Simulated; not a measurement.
# Relaxation around Fe on the Al site in AlN

Fe on the Al site in AlN, a crystal with space group P6₃mc: neutral, in a supercell of 72 atoms whose total spin moment was set to 3 μB. The atoms were relaxed with r²SCAN.

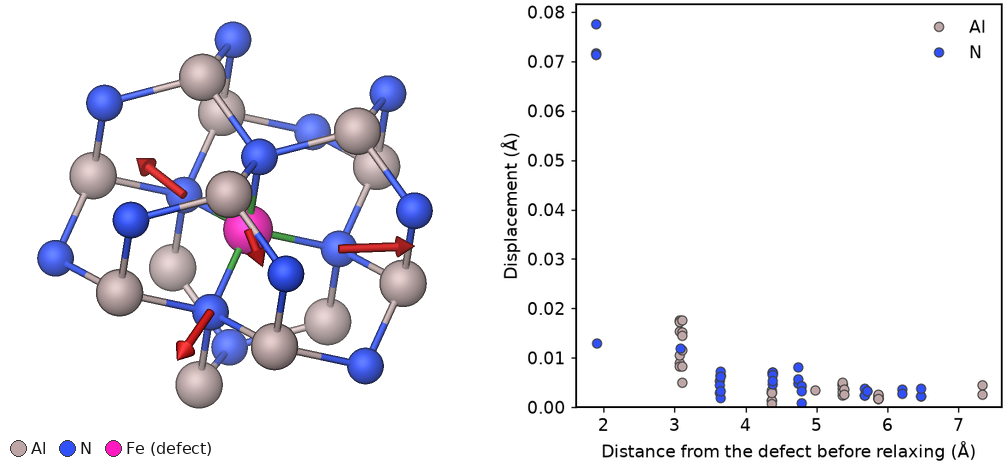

Left: the surroundings of the defect before relaxing, with arrows 19 times as long as the displacements. Right: how far each other atom moves.

The nearest neighbours of the Fe atom are four N. Their distance from it grows from 1.89 to 1.95 Å on average. The largest displacement of another atom is 0.08 Å; beyond 4.7 Å, half the shortest distance between a defect and its periodic image, no atom moves by more than 0.01 Å.

Measured cost: 7.5 min on 4 threads of Arm Neoverse V1, shared host (relaxation of atoms, r2SCAN, spin-polarised, Al35FeN36, 72 atoms, k-mesh 1×1×1, cutoff 500 eV).
